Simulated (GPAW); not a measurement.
# XANES of CaSi₂ at the Si K edge

CaSi₂ in the trigonal space group P3̄m1, with a = 3.850 Å and c = 5.200 Å. The absorbing Si atom has three Si at 2.45 Å and three Ca at 3.04 Å as nearest neighbours. The Si K edge was computed with LDA in GPAW, from dipole transitions into the empty bands. One of the 9 atoms of the repeated cell carries a core hole, and the excited electron sits in the lowest empty state. Each line is drawn as a Gaussian of 0.9 eV full width that widens to 3.5 eV at 25 eV.

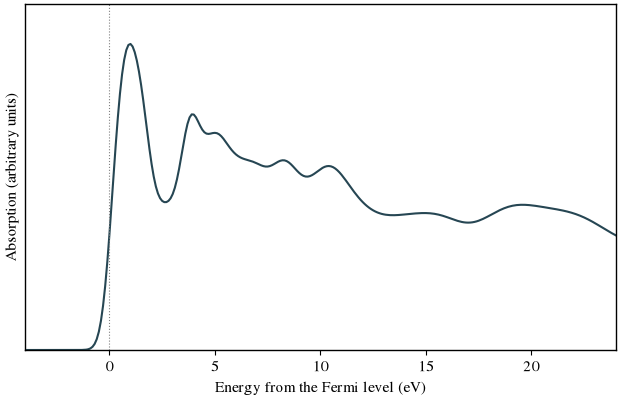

Since the electron starts in a 1s level, only empty states of p character at the Si atom show. The curve peaks 1.0 eV above the Fermi level, with others at 3.9 eV, 8.2 eV, 10.4 eV and 19.6 eV. Only 6.5 Å part a hole from its images, so a larger cell could change the shape somewhat.

Run times and hardware (GPAW, LDA, CaSi2, cutoff 430 eV), all on 4 MPI ranks of Intel Xeon 6975P-C (Granite Rapids), shared host:

| run | atoms | k-mesh | spectrum's k-mesh | empty bands | core hole | wall time |
| --- | --- | --- | --- | --- | --- | --- |
| SCF | 3 | 7×7×5 | – | – | – | 5 s |
| core-level spectrum | 9 | 4×4×4 | 5×5×5 | 122 | XCH | 90 s |
